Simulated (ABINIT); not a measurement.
**BN (P6_3mc): G0W0 with ABINIT, start to end**

How does a plane-wave GW calculation on BN (P6_3mc) run from the first input to the gap?

Main program and level: ABINIT 10.8.3; PBEsol and many-body steps on it, plane waves.

The database entry behind the starting cell has ideal inner coordinates that were not refined, so it need not match the best structure at ambient conditions.

### Step 1. Set-up

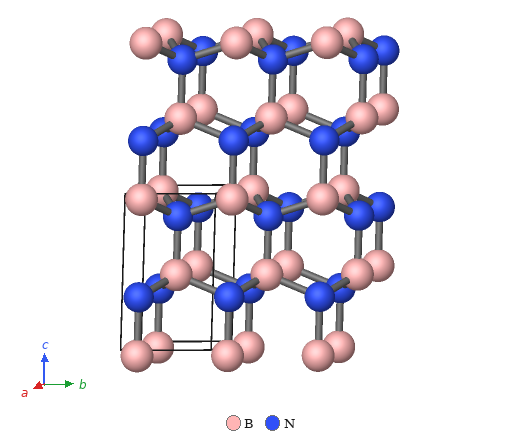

The cell as given, slightly off an axis (boron pink, nitrogen blue). 2×3×2 cells are drawn. Some periodic images of atoms are drawn too.

The cell and positions come from the Crystallography Open Database and are kept as given unless a step says otherwise. This is not the form that BN usually takes at ambient conditions.

### Step 2. Ground state

This step: ABINIT 10.8.3; DFT, PBEsol, plane waves, norm-conserving pseudopotentials.

The ground-state density comes first.

File run.abi:

```
acell 3*1.0 Angstrom
rprim 
  2.536000000002 -0.000000000000 0.000000000000
  -1.268000000000 2.196240423999 0.000000000000
  0.000000000000 0.000000000000 4.199000000000
ntypat 2
znucl 5 7
natom 4
typat 1 1 2 2
xred 
  0.666666666667 0.333333333333 0.000000000000
  0.333333333333 0.666666666667 0.500000000000
  0.666666666667 0.333333333333 0.375000000000
  0.333333333333 0.666666666667 0.875000000000
pp_dirpath "pseudos"
pseudos "B.upf, N.upf"
ecut 36
ngkpt 9 9 6
nshiftk 1
shiftk 0 0 0
kptopt 1
chksymbreak 0
nband 14
occopt 1
tolvrs 1e-10
nstep 60
prtwf 0
optforces 0
optstress 0
indata_prefix "in"
outdata_prefix "out"
tmpdata_prefix "tmp"
```

Command:

```bash
$ OMP_NUM_THREADS=1 mpirun -n 4 abinit run.abi > log
```

Numbers of over 12 decimals in the logs are rounded to 6 here.

The program printed:

```text
.Version 10.8.3 of ABINIT. v10.8.2 released Aug 2026.

 Symmetries : space group P6_3 m c (#186); Bravais hP (primitive hexag.)
================================================================================
 Values of the parameters that define the memory need of the present run
     intxc =       0    ionmov =       0      iscf =       7    lmnmax =       4
     lnmax =       4     mgfft =      45  mpssoang =       2    mqgrid =    3001
     natom =       4  nloc_mem =       1    nspden =       1   nspinor =       1
    nsppol =       1      nsym =      12    n1xccc =    2501    ntypat =       2
    occopt =       1   xclevel =       2
-    mband =          14        mffmem =           1         mkmem =          12
       mpw =        1665          nfft =       32805          nkpt =          48
================================================================================
  Rough estimation (10% accuracy) of disk space for files :
================================================================================

--------------------------------------------------------------------------------
------------- Echo of variables that govern the present computation ------------
--------------------------------------------------------------------------------
 -outvars: echo values of preprocessed input variables --------
            acell      1.8897261259E+00  1.8897261259E+00  1.8897261259E+00 Bohr

      chksymbreak           0
             ecut      3.60000000E+01 Hartree
-          fftalg         312

              ixc     -116133
              kpt      0.00000000E+00  0.00000000E+00  0.00000000E+00
                       1.11111111E-01  0.00000000E+00  0.00000000E+00
                       2.22222222E-01  0.00000000E+00  0.00000000E+00
                       3.33333333E-01  0.00000000E+00  0.00000000E+00
                       4.44444444E-01  0.00000000E+00  0.00000000E+00
                       1.11111111E-01  1.11111111E-01  0.00000000E+00
                       2.22222222E-01  1.11111111E-01  0.00000000E+00
                       3.33333333E-01  1.11111111E-01  0.00000000E+00
                       4.44444444E-01  1.11111111E-01  0.00000000E+00
   [... 37 further rows ...]
                       3.33333333E-01  2.22222222E-01  5.00000000E-01
                       3.33333333E-01  3.33333333E-01  5.00000000E-01
         kptrlatt        9    0    0      0    9    0      0    0    6
          kptrlen      4.31311091E+01
P           mkmem          12
            natom           4
            nband          14
            ngfft          27      27      45
             nkpt          48
            nstep          60
             nsym          12
           ntypat           2
              occ      2.000000  2.000000  2.000000  2.000000  2.000000  2.000000
                       2.000000  2.000000  0.000000  0.000000  0.000000  0.000000
                       0.000000  0.000000
        optforces           0
        optstress           0
            prtwf           0
            rprim      2.5360000000E+00 -0.0000000000E+00  0.0000000000E+00
[...]
spgroup         186

           tolvrs      1.00000000E-10

             xred      6.6666666667E-01  3.3333333333E-01 -1.9428902931E-16
[...]
znucl        5.00000    7.00000

================================================================================

 chkinp: Checking input parameters for consistency.

================================================================================
== DATASET  1 ==================================================================
-   mpi_nproc: 4, omp_nthreads: 1 (-1 if OMP is not activated)

--- !DatasetInfo
iteration_state: {dtset: 1, }
dimensions: {natom: 4, nkpt: 48, mband: 14, nsppol: 1, nspinor: 1, nspden: 1, mpw: 1665, }
cutoff_energies: {ecut:  36.0, pawecutdg:  -1.0, }
electrons: {nelect:   1.60000000E+01, charge:   0.00000000E+00, occopt:   1.00000000E+00, tsmear:   1.00000000E-02, }

 Real(R)+Recip(G) space primitive vectors, cartesian coordinates (Bohr,Bohr^-1):
 R(1)=  4.7923455  0.0000000  0.0000000  G(1)=  0.2086661  0.1204734  0.0000000
 R(2)= -2.3961727  4.1502929  0.0000000  G(2)=  0.0000000  0.2409468  0.0000000
 R(3)=  0.0000000  0.0000000  7.9349600  G(3)=  0.0000000  0.0000000  0.1260246
 Unit cell volume ucvol=  1.5782348E+02 bohr^3
 Angles (23,13,12)=  9.00000000E+01  9.00000000E+01  1.20000000E+02 degrees

 getcut: wavevector=  0.0000  0.0000  0.0000  ngfft=  27  27  45
         ecut(hartree)=     36.000   => boxcut(ratio)=   2.01065

--- Pseudopotential description ------------------------------------------------
- B Generated using ONCVPSP code by D. R. Hamann
-  5.00000   3.00000  180301                  znucl, zion, pspdat
12 -116133 1 -1 1534                          pspcod,pspxc,lmax,lloc,mmax
     nproj     2     2
  pspatm : epsatm=    3.20154509
         --- l  ekb(1:nproj) -->
[...]
pspatm: atomic psp has been read  and splines computed

- N Generated using ONCVPSP code by D. R. Hamann
-  7.00000   5.00000  180301                  znucl, zion, pspdat
12 -116133 1 -1 1058                          pspcod,pspxc,lmax,lloc,mmax
     nproj     2     2
  pspatm : epsatm=    5.26508482
         --- l  ekb(1:nproj) -->
[...]
pspatm: atomic psp has been read  and splines computed

   2.70932157E+02                                ecore*ucvol(ha*bohr**3)
--------------------------------------------------------------------------------

_setup2: Arith. and geom. avg. npw (full set) are    1627.907    1627.882

================================================================================

--- !BeginCycle
iteration_state: {dtset: 1, }
solver: {iscf: 7, nstep: 60, nline: 4, wfoptalg: 0, }
tolerances: {tolvrs: 1.00E-10, }

     iter   Etot(hartree)      deltaE(h)  residm     vres2
 ETOT  1  -26.654350494528    -2.665E+01 8.791E-02 1.809E+02
 ETOT  2  -26.689069441428    -3.472E-02 2.953E-02 1.187E+02
 ETOT  3  -26.741001070366    -5.193E-02 7.529E-03 6.757E-01
 ETOT  4  -26.741292587587    -2.915E-04 4.991E-03 5.689E-03
 ETOT  5  -26.741293995129    -1.408E-06 3.127E-03 4.254E-05
 ETOT  6  -26.741294004175    -9.046E-09 1.660E-03 7.629E-07
 ETOT  7  -26.741294004378    -2.031E-10 1.794E-03 2.018E-08
 ETOT  8  -26.741294004385    -6.374E-12 9.654E-04 1.023E-10
 ETOT  9  -26.741294004385     1.918E-13 9.999E-04 2.472E-12

 At SCF step    9       vres2   =  2.47E-12 < tolvrs=  1.00E-10 =>converged.

--- !ResultsGS
iteration_state: {dtset: 1, }
comment   : Summary of ground state results
lattice_vectors:
- [  4.7923455,  -0.0000000,   0.0000000, ]
- [ -2.3961727,   4.1502929,   0.0000000, ]
- [  0.0000000,   0.0000000,   7.9349600, ]
lattice_lengths: [   4.79235,    4.79235,    7.93496, ]
lattice_angles: [ 90.000,  90.000, 120.000, ] # degrees, (23, 13, 12)
lattice_volume:   1.5782348E+02
convergence: {deltae:  1.918E-13, res2:  2.472E-12, residm:  9.999E-04, diffor:  0.000E+00, }
etotal    :  -2.67412940E+01
entropy   :   0.00000000E+00
fermie    :   3.13182380E-01
cartesian_stress_tensor: null
pressure_GPa: null
xred      :
- [  6.6667E-01,   3.3333E-01,  -1.9429E-16,  B]
- [  3.3333E-01,   6.6667E-01,   5.0000E-01,  B]
- [  6.6667E-01,   3.3333E-01,   3.7500E-01,  N]
- [  3.3333E-01,   6.6667E-01,   8.7500E-01,  N]
cartesian_forces: null
force_length_stats: {min: null, max: null, mean: null, }

 Integrated electronic density in atomic spheres:
 ------------------------------------------------
 Atom  Sphere_radius  Integrated_density
[...]
4        2.00000          5.74574344
================================================================================

 ----iterations are completed or convergence reached----

 Mean square residual over all n,k,spin=   57.950E-07; max=  99.993E-05
 reduced coordinates (array xred) for    4 atoms
       0.666666666667      0.333333333333     -0.000000000000
       0.333333333333      0.666666666667      0.500000000000
       0.666666666667      0.333333333333      0.375000000000
       0.333333333333      0.666666666667      0.875000000000
 rms dE/dt=  0.0000E+00; max dE/dt=  0.0000E+00; dE/dt below (all hartree)
    1       0.000000000000      0.000000000000      0.000000000000
    2       0.000000000000      0.000000000000      0.000000000000
    3       0.000000000000      0.000000000000      0.000000000000
    4       0.000000000000      0.000000000000      0.000000000000

 cartesian coordinates (angstrom) at end:
    1      1.268000     0.732080    -0.000000
    2      6.7e-13     1.464160     2.099500
    3      1.268000     0.732080     1.574625
    4      6.7e-13     1.464160     3.674125
 length scales=  1.889726125908  1.889726125908  1.889726125908 bohr
              =  1.000000000000  1.000000000000  1.000000000000 angstroms
 prteigrs : about to open file out_EIG
 Fermi (or HOMO) energy (hartree) =   0.31318   Average Vxc (hartree)=  -0.48363
 Eigenvalues (hartree) for nkpt=  48  k points:
 kpt#   1, nband= 14, wtk=  0.00206, kpt=  0.0000  0.0000  0.0000 (reduced coord)
  -0.44125   -0.28497   -0.09466    0.23440    0.23440    0.30390    0.31318    0.31318
   0.62356    0.62356    0.62966    0.66947    0.71368    0.75417
 prteigrs : prtvol=0 or 1, do not print more k-points.

--- !EnergyTerms
iteration_state     : {dtset: 1, }
comment             : Components of total free energy in Hartree
kinetic             :  1.88154370718603E+01
hartree             :  3.54694844645594E+00
xc                  : -8.68454557756272E+00
Ewald energy        : -2.63954347709457E+01
psp_core            :  1.71667842266042E+00
local_psp           : -1.35821952004040E+01
non_local_psp       : -2.15818239644881E+00
total_energy        : -2.67412940043845E+01
total_energy_eV     : -7.27667679870643E+02
band_energy         :  2.52404373944826E-01

== END DATASET(S) ==============================================================
================================================================================

 -outvars: echo values of variables after computation  --------
           etotal     -2.6741294004E+01
            nband          14
             nkpt          48
          spgroup         186
 [... the other variables as echoed above ...]

 Calculation completed.
```

Elapsed: 8 s, on 4 MPI ranks of Arm Neoverse V2, shared host; peak memory 0.26 GiB; 32 s of CPU time.

This step gave:

| Item | Value |
| --- | --- |
| total energy | -727.6677 eV |
| gap | 5.041 eV |
| k of the valence top | 0, 0, 0 |
| k of the conduction bottom | 0.3333, 0.3333, 0 |
| least direct gap | 8.317 eV |

The gap is indirect, with the least direct gap 3.28 eV higher.

[end of part 1 of 3]

[Paths, hosts, dates, memory and timing lines, banners, echoed tables and standing remarks are left out of the program output.]

[Logs are printed without paths, hosts, clocks, repeated set-up lines and the standing remarks that a program may print on its own settings, such as how far it seeks lower states.]

[Runs of the session that timed out or met a known fault of the program may be left out.]

[Hosts, paths, dates, database ids (printed as entryN), source tags and the programs' standing remarks are cut or masked in the printed files.]

[G0W0 gaps are taken among the corrected bands and points alone; a level outside them can change the order at an edge.]

[Where the unnamed code stands beside ABINIT at settings called matched, ABINIT's density can come from a denser mesh and the files from another edition; pairs whose starting gaps differed by over 0.03 eV were left out, so agreement reads better than it is.]
